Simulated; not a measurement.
## Single-point calculation of N2

- system: N2
- method: RKS r2SCAN-D4/def2-TZVPPD

The geometry is one partner of a complex, in the basis of both. The input adds 8 ghost centres (basis functions without nuclei or electrons, not drawn) at the places of a partner molecule, so the energy is that in the basis of the pair. The geometry comes from this level: PBE0-D4/def2-TZVP.

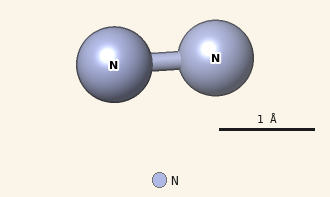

**Figure 1.** The input geometry (ball-and-stick view, seen at a tilt).

Input:
```yaml
crystal:
  periodic: [false, false, false]
  atoms:
    - {symbol: N, position_ang: [-0.034169, 0.630004, -3.482823]}
    - {symbol: N, position_ang: [-0.625361, 0.108073, -4.234487]}
basis:
  gaussian:
    orbitals: "def2-TZVPPD.json"
    ghost_atoms:
      - {symbol: C, position_ang: [0.045396, -0.317903, 1.924607]}
      - {symbol: Si, position_ang: [0.116518, 0.110860, 0.104913]}
      - {symbol: H, position_ang: [-0.667296, -1.125439, 2.106014]}
      - {symbol: H, position_ang: [-0.264453, 0.547067, 2.515228]}
      - {symbol: H, position_ang: [1.024123, -0.641793, 2.285451]}
      - {symbol: H, position_ang: [0.537040, -1.071005, -0.695901]}
      - {symbol: H, position_ang: [1.087561, 1.210571, -0.140024]}
      - {symbol: H, position_ang: [-1.219358, 0.549466, -0.382880]}
hamiltonian: {xc: r2scan, dispersion: d4}
```

Command:
```bash
dft run in.yaml --threads 4 --pin off --events-out ev --progress --plain --max-ram 9574MiB
```

Output:
```
Functional definition: r2SCAN
  name "r2SCAN"
  cite "Furness, Kaplan, Ning, Perdew & Sun, J. Phys. Chem. Lett. 11, 8208 (2020) doi:10.1021/acs.jpclett.0c02405"
  cite "Furness, Kaplan, Ning, Perdew & Sun, J. Phys. Chem. Lett. 11, 9248 (2020) doi:10.1021/acs.jpclett.0c03077"
  parent r2scan
  parameter k0 = 0.174
  parameter k1 = 0.065
  parameter a1 = 4.9479
  exchange = r2scan_x(k0 = k0, k1 = k1, a1 = a1)
  correlation = r2scan_c
1128 factors; their error is unknown
mean field evaluation 1: about -2978.6032 eV, gradient 2.8e1 eV
mean field evaluation 2: about -2979.1878 eV, gradient 2.1e1 eV
mean field evaluation 4: about -2979.9900 eV, gradient 8.1e-2 eV
mean field evaluation 8: about -2979.9879 eV, gradient 1.6e-3 eV
mean field -2979.98794598 eV, -109.5125371064 hartree, gradient 4.3e-5 eV, S^2 0.000000; 0 other end points of the search recorded, 0 dependent functions left out
reference -2979.98795415 eV, -109.5125374067 hartree; 7, 7 occupied and 254, 254 virtual orbitals, 1128 factors
Total energy: -2979.99017093 eV, -109.5126188720 hartree
```

Results in brief:

| quantity | value |
| --- | --- |
| outcome | converged |
| total energy | −2979.9902 eV |
| mean-field energy | −2979.9880 eV |
| dispersion energy | −0.0022 eV |
| SCF solution under orbital rotations | stable |
| hardware | 4 threads of Arm Neoverse V2, 23 GiB of memory available, shared host |
| wall time | 2 s (CPU time 6.7 s) |
| peak memory | 0.49 GiB |
